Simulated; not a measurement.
# Rb_Zn in ZnO (P6_3mc), charge 0

One charge state (0) of a substitutional impurity in ZnO (P6_3mc), run in a cell of 72 host atoms with 1 Zn taken out and 1 Rb put in.

Method: plane-wave PAW DFT, r2SCAN; relaxation and single points of a defect supercell.

## (1) Set-up

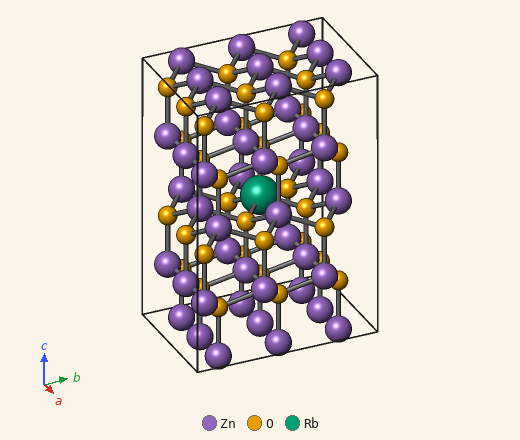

Start, viewed slightly off an axis; zinc purple, oxygen orange, rubidium teal. Some periodic images of atoms are drawn too.

The cell holds 72 atoms: 35 Zn, 36 O and 1 Rb. Cell: a = 9.705 Å, b = 9.705 Å, c = 10.424 Å, α = 90.0°, β = 90.0°, γ = 120.0°. It derives from ZnO (space group P6_3mc). Nearest the centre at fractional (0.444, 0.556, 0.500): Rb38 at 0.00 Å, O11 at 1.97 Å, O43 at 1.97 Å, O35 at 1.97 Å, O40 at 1.98 Å, Zn41 at 3.21 Å, Zn9 at 3.21 Å, Zn13 at 3.21 Å.

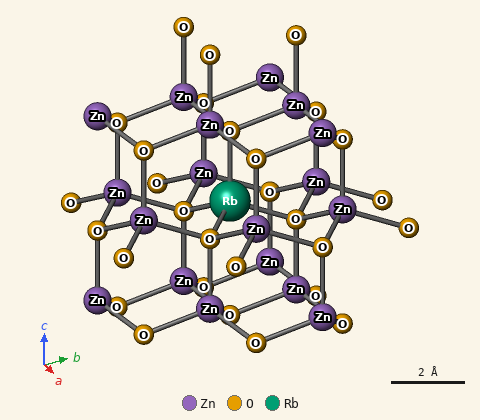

The atoms within 5 Å of the centre.

The host's dielectric constants go in as inputs: (5.30, 5.30, 5.34) for the electrons alone, (10.07, 10.07, 10.93) with the ions, from a response run on this crystal (DFPT, PBEsol) at that run's own cell.

The cell's shortest repeat is 9.7 Å.

Spin is on, and the cell's moment is fixed at 1 μB.

## (2) Relaxation, r2SCAN

Random displacements of about 0.05 Å break the site symmetry at the start, so that the relaxation can reach a distorted minimum if there is one. Forces are taken at one point at (¼, ¼, ¼). The electron count is odd, so at least one spin is unpaired; this run locks the moment at 1 μB.

The input, q0_M1.relax/input.yaml:

```yaml
crystal:
  lattice:
    - [9.70468648, 0.0, 0.0]
    - [-4.85234324, 8.40450503, 0.0]
    - [0.0, 0.0, 10.424417]
  atoms:
    - { symbol: Zn, position: [0.22222222, 0.11111111, 0.25020876] }
    - { symbol: Zn, position: [0.11111111, 0.22222222, 0.00020876] }
    - { symbol: O, position: [0.22222222, 0.11111111, 0.43994624] }
    - { symbol: O, position: [0.11111111, 0.22222222, 0.18994624] }
    - { symbol: Zn, position: [0.22222222, 0.11111111, 0.75020876] }
    - { symbol: Zn, position: [0.11111111, 0.22222222, 0.50020876] }
    - { symbol: O, position: [0.22222222, 0.11111111, 0.93994624] }
    - { symbol: O, position: [0.11111111, 0.22222222, 0.68994624] }
    - { symbol: Zn, position: [0.22222222, 0.44444444, 0.25020876] }
    - { symbol: Zn, position: [0.11111111, 0.55555556, 0.00020876] }
    - { symbol: O, position: [0.22222222, 0.44444444, 0.43994624] }
    - { symbol: O, position: [0.11111111, 0.55555556, 0.18994624] }
    - { symbol: Zn, position: [0.22222222, 0.44444444, 0.75020876] }
    - { symbol: Zn, position: [0.11111111, 0.55555556, 0.50020876] }
    - { symbol: O, position: [0.22222222, 0.44444444, 0.93994624] }
    - { symbol: O, position: [0.11111111, 0.55555556, 0.68994624] }
    - { symbol: Zn, position: [0.22222222, 0.77777778, 0.25020876] }
    - { symbol: Zn, position: [0.11111111, 0.88888889, 0.00020876] }
    - { symbol: O, position: [0.22222222, 0.77777778, 0.43994624] }
    - { symbol: O, position: [0.11111111, 0.88888889, 0.18994624] }
    - { symbol: Zn, position: [0.22222222, 0.77777778, 0.75020876] }
    - { symbol: Zn, position: [0.11111111, 0.88888889, 0.50020876] }
    - { symbol: O, position: [0.22222222, 0.77777778, 0.93994624] }
    - { symbol: O, position: [0.11111111, 0.88888889, 0.68994624] }
    - { symbol: Zn, position: [0.55555556, 0.11111111, 0.25020876] }
    - { symbol: Zn, position: [0.44444444, 0.22222222, 0.00020876] }
    - { symbol: O, position: [0.55555556, 0.11111111, 0.43994624] }
    - { symbol: O, position: [0.44444444, 0.22222222, 0.18994624] }
    - { symbol: Zn, position: [0.55555556, 0.11111111, 0.75020876] }
    - { symbol: Zn, position: [0.44444444, 0.22222222, 0.50020876] }
    - { symbol: O, position: [0.55555556, 0.11111111, 0.93994624] }
    - { symbol: O, position: [0.44444444, 0.22222222, 0.68994624] }
    - { symbol: Zn, position: [0.55555556, 0.44444444, 0.25020876] }
    - { symbol: Zn, position: [0.44444444, 0.55555556, 0.00020876] }
    - { symbol: O, position: [0.55555556, 0.44444444, 0.43994624] }
    - { symbol: O, position: [0.44444444, 0.55555556, 0.18994624] }
    - { symbol: Zn, position: [0.55555556, 0.44444444, 0.75020876] }
    - { symbol: Rb, position: [0.44444444, 0.55555556, 0.50020876] }
    - { symbol: O, position: [0.55555556, 0.44444444, 0.93994624] }
    - { symbol: O, position: [0.44444444, 0.55555556, 0.68994624] }
    - { symbol: Zn, position: [0.55555556, 0.77777778, 0.25020876] }
    - { symbol: Zn, position: [0.44444444, 0.88888889, 0.00020876] }
    - { symbol: O, position: [0.55555556, 0.77777778, 0.43994624] }
    - { symbol: O, position: [0.44444444, 0.88888889, 0.18994624] }
    - { symbol: Zn, position: [0.55555556, 0.77777778, 0.75020876] }
    - { symbol: Zn, position: [0.44444444, 0.88888889, 0.50020876] }
    - { symbol: O, position: [0.55555556, 0.77777778, 0.93994624] }
    - { symbol: O, position: [0.44444444, 0.88888889, 0.68994624] }
    - { symbol: Zn, position: [0.88888889, 0.11111111, 0.25020876] }
    - { symbol: Zn, position: [0.77777778, 0.22222222, 0.00020876] }
    - { symbol: O, position: [0.88888889, 0.11111111, 0.43994624] }
    - { symbol: O, position: [0.77777778, 0.22222222, 0.18994624] }
    - { symbol: Zn, position: [0.88888889, 0.11111111, 0.75020876] }
    - { symbol: Zn, position: [0.77777778, 0.22222222, 0.50020876] }
    - { symbol: O, position: [0.88888889, 0.11111111, 0.93994624] }
    - { symbol: O, position: [0.77777778, 0.22222222, 0.68994624] }
    - { symbol: Zn, position: [0.88888889, 0.44444444, 0.25020876] }
    - { symbol: Zn, position: [0.77777778, 0.55555556, 0.00020876] }
    - { symbol: O, position: [0.88888889, 0.44444444, 0.43994624] }
    - { symbol: O, position: [0.77777778, 0.55555556, 0.18994624] }
    - { symbol: Zn, position: [0.88888889, 0.44444444, 0.75020876] }
    - { symbol: Zn, position: [0.77777778, 0.55555556, 0.50020876] }
    - { symbol: O, position: [0.88888889, 0.44444444, 0.93994624] }
    - { symbol: O, position: [0.77777778, 0.55555556, 0.68994624] }
    - { symbol: Zn, position: [0.88888889, 0.77777778, 0.25020876] }
    - { symbol: Zn, position: [0.77777778, 0.88888889, 0.00020876] }
    - { symbol: O, position: [0.88888889, 0.77777778, 0.43994624] }
    - { symbol: O, position: [0.77777778, 0.88888889, 0.18994624] }
    - { symbol: Zn, position: [0.88888889, 0.77777778, 0.75020876] }
    - { symbol: Zn, position: [0.77777778, 0.88888889, 0.50020876] }
    - { symbol: O, position: [0.88888889, 0.77777778, 0.93994624] }
    - { symbol: O, position: [0.77777778, 0.88888889, 0.68994624] }
  host:
    repeats: [3, 3, 2]
    atoms:
      - { symbol: Zn, position: [0.66666667, 0.33333333, 0.50041752] }
      - { symbol: Zn, position: [0.33333333, 0.66666667, 0.00041752] }
      - { symbol: O, position: [0.66666667, 0.33333333, 0.87989248] }
      - { symbol: O, position: [0.33333333, 0.66666667, 0.37989248] }
basis:
  ecutwfc: 500
  xc_grid: 2
hamiltonian:
  xc: r2scan
  pseudopotentials: { kind: paw, paw: { folder: soft_1 } }
kpoints:
  mp_grid: { grid: [1, 1, 1], shift: [0.25, 0.25, 0.25] }
magnetization:
  spin_polarized: true
  initial_magnetization: 1
  spin_locking: { lock_magnetization: hard }
scf:
  occupations: { method: fixed }
  max_iter: 100
output:
  forces: true
  charged_corrections:
    epsilon: [5.3, 5.3, 5.34]
    static_epsilon: [10.07, 10.07, 10.93]
    defect_position: [0.444444, 0.555556, 0.500209]
relax:
  f_tol: 0.02
  max_steps: 80
  random_displacement: { amplitude: 0.05, seed: 2766 }
checkpoint:
  write: "../q0_M1.relax.run"
  compress: false
  write_wavefunctions: true
  write_every: 100000
```

Started as:

```
dft run input.yaml --threads 4 --pin off --max-ram 15073MiB --backend cpu --events-out ev --progress --plain --runs-dir out
```

Numbers of over 12 decimals in the logs are rounded to 6 here.

Log:

```text
[... repeated set-up lines and file paths are left out, and long positions are rounded to six places ...]
Warning: This run holds its total moment fixed (magnetization.spin_locking.lock_magnetization: hard) and mixes its density by anderson or broyden (scf.mixing.algorithm, typed or taken by auto). [...]
Engine: dft, aarch64-unknown-linux-gnu
Pseudopotentials: kind: paw
Pseudopotential: Zn, paw, valence charge 12, recommended cutoff 500 eV (meta_gga), soft_1/Zn.paw
Pseudopotential: O, paw, valence charge 6, recommended cutoff 500 eV (meta_gga), soft_1/O.paw
Pseudopotential: Rb, paw, valence charge 9, recommended cutoff 500 eV (meta_gga), soft_1/Rb.paw
Functional definition: r2SCAN
  parameter k0 = 0.174
  parameter k1 = 0.065
  parameter a1 = 4.9479
  exchange = r2scan_x(k0 = k0, k1 = k1, a1 = a1)
  correlation = r2scan_c
Crystal: 72 atoms, lattice volume = 850.248 Å³
Basis set: ecut = 500 eV, 21561 PW (Γ), exchange–correlation on 144×144×160 points (8 copies of the dense FFT grid, shifted against one another)
Bands: 395, of which v1, the nominal top of the filled ones, is band 323 counted from 1 (322 counted from 0)
Symmetry: 1 space group operations
k-points: 1
Non-local potential: Zn, projectors of the file, l = 0: 2, l = 1: 2, l = 2: 3, l = 3: 1
Non-local potential: O, projectors of the file, l = 0: 2, l = 1: 2, l = 2: 1
Non-local potential: Rb, projectors of the file, l = 0: 3, l = 1: 2, l = 2: 2
PAW form: soft (Blöchl's): semilocal exchange-correlation on the pseudo side does not see the compensation charge
PAW frozen core: Zn, regenerated for the run's functional (the file was generated under x = pbe(κ = 0.804, μ = 0.219515), c = pbe(β = 0.066725))
PAW frozen core: O, regenerated for the run's functional (the file was generated under x = pbe(κ = 0.804, μ = 0.219515), c = pbe(β = 0.066725))
PAW frozen core: Rb, regenerated for the run's functional (the file was generated under x = pbe(κ = 0.804, μ = 0.219515), c = pbe(β = 0.066725))
PAW one-centre angular grid: Zn, 590 points (default); XC on 160 Gauss nodes
PAW one-centre angular grid: O, 302 points (default); XC on 160 Gauss nodes
PAW one-centre angular grid: Rb, 302 points (default); XC on 160 Gauss nodes
Initial density: superposition of atomic densities (chi_scale 0.1, normalization cell, long waves kept (reshape's long-wave potential 0.11 eV rms))
Starting moments: Σ|m| = 1 μB on 72 of 72 sites
Initial wavefunctions: pseudopotential atomic-orbital guess
Functional: x = r2scan, c = r2scan; τ floored in thin density (d = 2e-4 eV/Å³)
SCF iter   1: F=—  HF=-140178.839061 eV  |F-HF|=—  |Δ(HF+E_count)|=         —  Δρ=6.26e-2 (↑6.09e-2 ↓6.26e-2)  dr2=8.02e1  dr2_τ=5.27e-1  dr2_m=5.62e-2  M=1.000 μB ∫|m|=1.063 μB  β_m=1.20  ethr=3.10e-3  ⟨swp⟩=4.0  Hψ=2882  notcnv=0  defer=138
preconditioner: auto → Resta (q_TF=auto, 2.606 Å⁻¹)  ε∞=5.8  [insulator: Δε(μ)=0.083 eV  Ē_g=14.836 eV  n_scr=242 (ndim 8)  ℏωp=32.3 eV  f_vac=0.000  ε∞_Penn≈5.8]
spin=Collinear: Resta preconditioning applied to the charge; magnetization (m = ρ↑ − ρ↓) channel mixes plain (no charge-response kernel on spin).
SCF iter   2: F=—  HF=-140162.531386 eV  |F-HF|=—  |Δ(HF+E_count)|=    1.63e1  Δρ=3.31e-2 (↑3.31e-2 ↓3.24e-2)  dr2=2.61e1  dr2_τ=1.03e-1  dr2_m=4.88e-2  M=1.000 μB ∫|m|=1.201 μB  β_m=1.20  ethr=3.10e-3  ⟨swp⟩=2.0  Hψ=1434  notcnv=0  defer=138  κ⁻¹=1.0e0(r=1)
SCF iter   3: F=—  HF=-140159.599318 eV  |F-HF|=—  |Δ(HF+E_count)|=    2.93e0  Δρ=1.20e-2 (↑1.01e-2 ↓1.20e-2)  dr2=3.92e0  dr2_τ=2.57e-2  dr2_m=5.19e-2  M=1.000 μB ∫|m|=1.279 μB  β_m=1.20  ethr=3.10e-3  ⟨swp⟩=2.0  Hψ=1225  notcnv=0  defer=139  κ⁻¹=3.4e-2(r=2)
SCF iter   4: F=—  HF=-140159.027156 eV  |F-HF|=—  |Δ(HF+E_count)|=   5.72e-1  Δρ=6.19e-3 (↑6.19e-3 ↓5.59e-3)  dr2=1.04e0  dr2_τ=1.39e-2  dr2_m=1.77e-2  M=1.000 μB ∫|m|=1.223 μB  β_m=1.20  ethr=6.07e-4  ⟨swp⟩=2.5  Hψ=1309  notcnv=0  defer=140  κ⁻¹=2.3e-2(r=3)
SCF iter   5: F=—  HF=-140159.259459 eV  |F-HF|=—  |Δ(HF+E_count)|=   2.32e-1  Δρ=4.37e-3 (↑4.03e-3 ↓4.37e-3)  dr2=3.28e-1  dr2_τ=4.79e-3  dr2_m=9.54e-3  M=1.000 μB ∫|m|=1.193 μB  β_m=1.20  ethr=1.61e-4  ⟨swp⟩=2.5  Hψ=1409  notcnv=0  defer=141  κ⁻¹=3.6e-3(r=4)
SCF iter   6: F=—  HF=-140159.402914 eV  |F-HF|=—  |Δ(HF+E_count)|=   1.43e-1  Δρ=2.95e-3 (↑2.65e-3 ↓2.95e-3)  dr2=1.52e-1  dr2_τ=1.35e-3  dr2_m=1.40e-3  M=1.000 μB ∫|m|=1.185 μB  β_m=1.20  ethr=5.08e-5  ⟨swp⟩=2.5  Hψ=1308  notcnv=0  defer=141  κ⁻¹=1.3e-3(r=5)
SCF iter   7: F=—  HF=-140159.479787 eV  |F-HF|=—  |Δ(HF+E_count)|=   7.69e-2  Δρ=1.46e-3 (↑1.32e-3 ↓1.46e-3)  dr2=3.61e-2  dr2_τ=5.75e-4  dr2_m=2.27e-3  M=1.000 μB ∫|m|=1.185 μB  β_m=1.20  ethr=2.36e-5  ⟨swp⟩=3.0  Hψ=1309  notcnv=0  defer=141  κ⁻¹=3.1e-4(r=6)
SCF iter   8: F=—  HF=-140159.477456 eV  |F-HF|=—  |Δ(HF+E_count)|=   2.33e-3  Δρ=9.57e-4 (↑8.17e-4 ↓9.57e-4)  dr2=1.72e-2  dr2_τ=1.67e-4  dr2_m=4.53e-4  M=1.000 μB ∫|m|=1.183 μB  β_m=1.20  ethr=5.59e-6  ⟨swp⟩=2.0  Hψ=1409  notcnv=0  defer=141  κ⁻¹=1.5e-4(r=7)
SCF iter   9: F=—  HF=-140159.470415 eV  |F-HF|=—  |Δ(HF+E_count)|=   7.04e-3  Δρ=3.88e-4 (↑3.11e-4 ↓3.88e-4)  dr2=2.29e-3  dr2_τ=3.85e-5  dr2_m=1.63e-4  M=1.000 μB ∫|m|=1.184 μB  β_m=1.20  ethr=2.66e-6  ⟨swp⟩=2.5  Hψ=1308  notcnv=0  defer=141  κ⁻¹=2.4e-5(r=8)
[...]
relax step   5: F+E_penalty+E_count = -140166.71328556 eV  Δ(F+E_penalty+E_count) = -4.338e-2 eV  max|allowed force component| = 2.254e-1 eV/Å  Δτ_max = 0.1774 Å  (14 SCF iters, dr2 threshold 7.37e-6 eV, accepted)
relax step   6: F+E_penalty+E_count = -140166.72701928 eV  Δ(F+E_penalty+E_count) = -1.373e-2 eV  max|allowed force component| = 9.328e-2 eV/Å  Δτ_max = 0.0749 Å  (14 SCF iters, dr2 threshold 3.17e-6 eV, accepted)
relax step   7: F+E_penalty+E_count = -140166.73077337 eV  Δ(F+E_penalty+E_count) = -3.754e-3 eV  max|allowed force component| = 2.547e-2 eV/Å  Δτ_max = 0.0221 Å  (13 SCF iters, dr2 threshold 1.49e-6 eV, accepted)
[...]
relax step   8: F+E_penalty+E_count = -140166.73091026 eV  Δ(F+E_penalty+E_count) = -1.369e-4 eV  max|allowed force component| = 1.250e-2 eV/Å  Δτ_max = 0.0107 Å  (13 SCF iters, accepted)
NSCF: frozen V_eff on 1 k-points
the band table was solved once a step of the walk had ended and its energy, with any forces and stress, was formed, with the checks that follow a solve (3054 applications of the Hamiltonian). They found nothing against the state; [...]
iter 1 solved again at ethr=2.01e-12 eV; its pass at ethr=3.10e-3 eV (dr2=1.30e-8 eV) is discarded
SCF iter   1: F=—  HF=-140166.730910 eV  |F-HF|=—  |Δ(HF+E_count)|=         —  Δρ=7.52e-7 (↑6.39e-7 ↓7.52e-7)  dr2=1.30e-8  dr2_τ=1.47e-10  dr2_m=4.02e-10  M=1.000 μB ∫|m|=1.222 μB  β_m=1.20  ethr=2.01e-12  ⟨swp⟩=2.0  Hψ=2810  notcnv=0
SCF iter   2: F=-140166.730910 eV  HF=-140166.730910 eV  |F-HF|=1.86e-9  |Δ(HF+E_count)|=   2.39e-9  Δρ=5.11e-7 (↑5.01e-7 ↓5.11e-7)  dr2=7.50e-9  dr2_τ=6.23e-11  dr2_m=2.84e-11  M=1.000 μB ∫|m|=1.222 μB  ethr=2.01e-12  ⟨swp⟩=2.0  Hψ=1443  notcnv=0
SCF 9 converged in 2 iterations: F = -140166.730910 eV  dr2 = 7.50e-9
NSCF: frozen V_eff on 1 k-points
the band table was solved once a step of the walk had ended and its energy, with any forces and stress, was formed, with the checks that follow a solve (2234 applications of the Hamiltonian). They found nothing against the state; [...]
SCF converged after 2 iterations
Stability not checked: this state was not tested for a lower state beside it, because the mixer in use, unlike msr1, does not test its closes by its own steps (another_mixer; see scf.mixing.algorithm and scf.lower_state_search)
Magnetization: 1.0000 μB (323.0000 up, 322.0000 down)
Absolute magnetization: 1.2262 μB (∫|ρ↑−ρ↓|, with the PAW one-centre terms)
Spin contamination: 0.0028 ħ² per cell (⟨S²⟩ above its minimum at these occupations)
Per-site moments (μB) at R_I (Å): [(0.00218412, 0.805531), (0.00123378, 0.802082), (0.012876, 0.810346), [... 69 left out ...]
Free energy (F): -140166.730910 eV
Harris-Foulkes:  -140166.730910 eV  (|F-HF|=1.86e-9)
Internal energy: -140166.730910 eV  (E = F + TS)
E sigma→0 (E₀):  -140166.730910 eV
Fermi energy:    6.906670 (↑ 6.850389, ↓ 6.906670) eV
--- Per-component energies (eV) ---
  E_band       = 860.655450
  E_kinetic    = 11393.521269
  E_local      = -79286.683350  (includes V_loc(G=0)·N_el)
  E_nonlocal   = 31164.231146
  E_hartree    = 29953.261147
  E_xc         = -5101.224561
  E_vxc        = -5587.939552  (∫ρ·V_xc dr)
  E_paw        = -75721.186815  (= ΣΔE_a)
  E_vpaw       = -17057.633106  (= ΣTr[D̂ρ^β])
  E_aug_tail   = 0.011540  (compensation charges beyond the density's cutoff)
  E_vtau       = 328.625284  (kinetic-family band-sum trace: ∫τ·v_τ [+ j·A + Jᵃ·Aᵃ] dr)
  E_ewald      = -52560.972887
  E_core_change = -7.688399  (= ΣΔE_core)
  E_smearing   = -0.000000  (= −TS)
  E_closure    = 0.000000  (closes the sum)
  Σ components = -140166.730910   (vs F -140166.730910, Δ=0.00e0)
--- Forces (eV/Å), atoms counted from 1 ---
  atom   1  Zn    -0.00085356     0.00014705    -0.00321930
  atom   2  Zn     0.00155151    -0.00246153    -0.00142225
  [... 6 atoms left out ...]
  atom   9  Zn    -0.00086421     0.00068637     0.00431753
  [... 1 atom left out ...]
  atom  11  O      0.00090889    -0.00151550    -0.00618533
  [... 1 atom left out ...]
  atom  13  Zn    -0.01249215     0.00124388     0.00180125
  [... 19 atoms left out ...]
  atom  33  Zn     0.00096191    -0.00107433    -0.00380833
  [... 1 atom left out ...]
  atom  35  O     -0.00601958    -0.00997951     0.00163375
  [... 2 atoms left out ...]
  atom  38  Rb     0.00246577     0.00433219    -0.00377014
  [... 1 atom left out ...]
  atom  40  O      0.00482223     0.00437850    -0.00060543
  atom  41  Zn    -0.00046199     0.00182595    -0.00134279
  [... 1 atom left out ...]
  atom  43  O     -0.00966832    -0.00193357     0.00070534
  [... 1 atom left out ...]
  atom  45  Zn    -0.00320419     0.00801664    -0.00105011
  [... 27 atoms left out ...]
  max |Σ_I F_I| component: 6.91e-3 eV/Å
--- Band table (eV) ---
  k-point 0 ↑: bands = ["-18.4291", "-12.0649", "-11.9726", "-11.8832", [... 387 left out ...] "17.7564", "17.8747", "17.9186", "18.0148"]
  k-point 0 ↓: bands = ["-18.4122", "-12.0183", "-11.9208", "-11.8544", [... 387 left out ...] "17.7614", "17.8770", "17.9251", "18.0236"]
--- Relaxed structure (8 steps of the walk, 8 accepted, 0 SCFs on fresh bases) ---
  F+E_penalty+E_count = -140166.73091026 eV   max|allowed force component| = 1.250e-2 eV/Å
  atoms:
    - { symbol: Zn, position: [0.221892, 0.110356, 0.251251] }
    - { symbol: Zn, position: [0.107420, 0.216186, 0.000869] }
    [... 6 atoms left out ...]
    - { symbol: Zn, position: [0.219236, 0.442826, 0.238839] }
    [... 1 atom left out ...]
    - { symbol: O, position: [0.173290, 0.421184, 0.419982] }
    [... 1 atom left out ...]
    - { symbol: Zn, position: [0.214927, 0.440545, 0.764031] }
    [... 19 atoms left out ...]
    - { symbol: Zn, position: [0.557845, 0.441800, 0.238547] }
    [... 1 atom left out ...]
    - { symbol: O, position: [0.581760, 0.418156, 0.419797] }
    [... 2 atoms left out ...]
    - { symbol: Rb, position: [0.445290, 0.553100, 0.515264] }
    [... 1 atom left out ...]
    - { symbol: O, position: [0.444710, 0.555088, 0.759822] }
    - { symbol: Zn, position: [0.556540, 0.779959, 0.239007] }
    [... 1 atom left out ...]
    - { symbol: O, position: [0.578390, 0.825660, 0.420108] }
    [... 1 atom left out ...]
    - { symbol: Zn, position: [0.559135, 0.784812, 0.764007] }
    [... 27 atoms left out ...]
```

Run time: 14 min. Hardware: 4 threads of Arm Neoverse V1, shared host; peak memory 5 GiB.

Step by step:

```
step  energy less that of the first step (eV)  largest force component (eV/Å)
   1                                   0.0000                          8.5590
   2                                  -4.4848                          4.1964
   3                                  -6.5688                          1.9551
   4                                  -7.1952                          0.3433
   5                                  -7.2385                          0.2254
   6                                  -7.2523                          0.0933
   7                                  -7.2560                          0.0255
   8                                  -7.2562                          0.0125
```

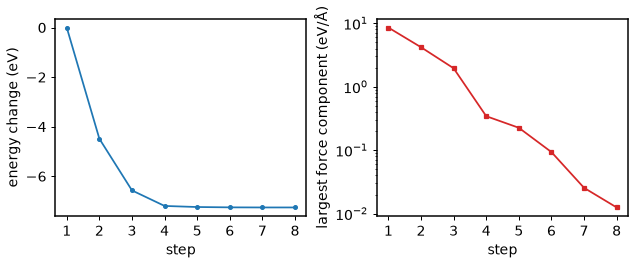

Energy and largest force along the relaxation.

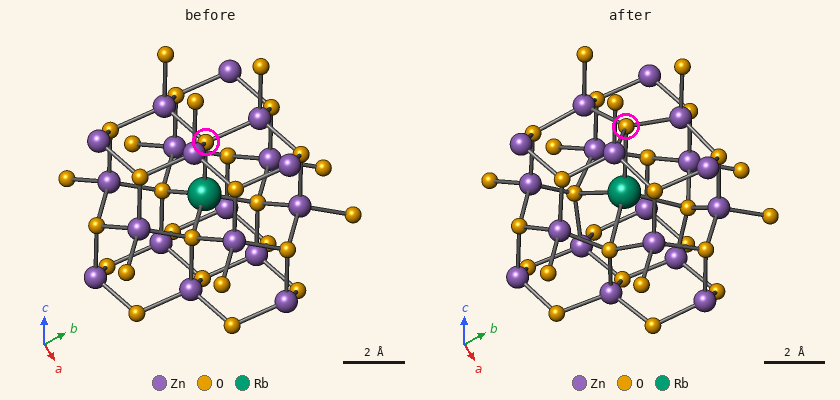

Before and after: the atoms that start within 5 Å of the centre. O40, which moves most, is ringed if it is among them.

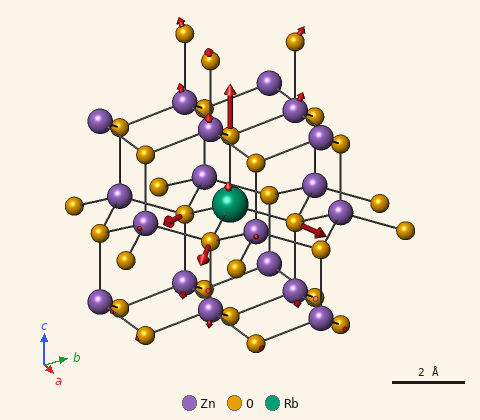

Displacements in the relaxation from the typed sites near the centre, exaggerated, the mean shift taken out; the longest in the cell stands for 0.73 Å.

The atoms that moved most (Å, from the sites as typed, ahead of the random displacement, the mean shift of all atoms taken out):

```
atom      dx      dy      dz  length
 O40   0.004  -0.001   0.727   0.727
 O35   0.381  -0.218  -0.211   0.487
 O11  -0.363  -0.193  -0.209   0.462
 O43  -0.012   0.405  -0.208   0.456
 O47  -0.006   0.085   0.139   0.163
 O39   0.072  -0.040   0.140   0.163
 O15  -0.076  -0.036   0.139   0.163
Zn37   0.059  -0.033   0.144   0.159
```

The largest force component ends at 0.0125 eV/Å, within the tolerance of 0.02 eV/Å. The energy fell by 7.26 eV, counted from the randomly displaced start.

Neighbours of Rb38 at the end:

```
atom  distance (Å)
 O35         2.489
 O11         2.493
 O43         2.496
 O40         2.549
Zn37         3.221
Zn13         3.236
Zn45         3.243
Zn30         3.258
 Zn6         3.260
Zn62         3.263
Zn70         3.268
Zn14         3.289
Zn46         3.292
```

(Continued in part 2 of 2.)

[Logs are printed without paths, hosts, clocks, repeated set-up lines and the standing remarks that a program may print on its own settings, such as how far it seeks lower states.]

[Hosts, paths, dates, database ids (printed as entryN), source tags and the programs' standing remarks are cut or masked in the printed files.]

[A defect's name tells the site on which it was built; relaxed atoms can leave that site.]

[For some hosts the program warned that the k-mesh of the response run may be too coarse for force constants and the static dielectric constant; such warnings are not shown here.]
